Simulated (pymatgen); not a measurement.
# Simulated neutron powder pattern of Bi₂Te₂Se

Bi₂Te₂Se is trigonal, space group R3̄m (No. 166). This is a computed pattern, not a measured one: kinematic neutron intensities for neutrons of 1.594 Å from 0° to 65°, with B factors of 0.7 to 1.1 Å², nuclear scattering alone. Only the 25 strongest lines are included.

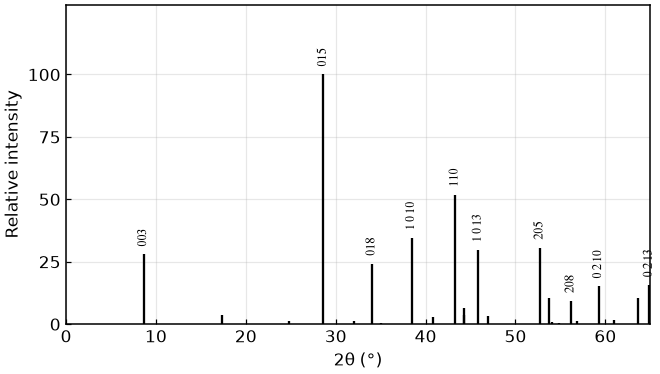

## Read from the plot

1. Which spacing of lattice planes gives the strongest line?
2. Where would the line at 45.86° stand with neutrons of 1.15 Å?
3. (110) stands at 43.28° and (003) at 8.64°. What are a and c of this trigonal cell?
4. How many lines reach a fifth of the strongest?

## Answers

1. d = λ / (2 sin θ) = 1.5940 / (2 × sin 14.310°) = 3.225 Å; the planes are (015).
2. The spacing stays at 2.046 Å, so sin θ = 1.15 / (2 × 2.046) = 0.2810 and 2θ = 32.6°.
3. (110) gives a = d√(4(h² + hk + k²)/3) = 2.161 × 2.000 = 4.32 Å; (003) gives c = 3d = 3 × 10.586 = 31.76 Å.
4. Seven: at 8.6°, 28.6°, 34.0°, 38.4°, 43.3°, 45.9° and 52.7°.

Run time: 1.4 s on 1 thread of Arm Neoverse V1, shared host (pymatgen, neutron powder pattern, Bi2Te2Se).
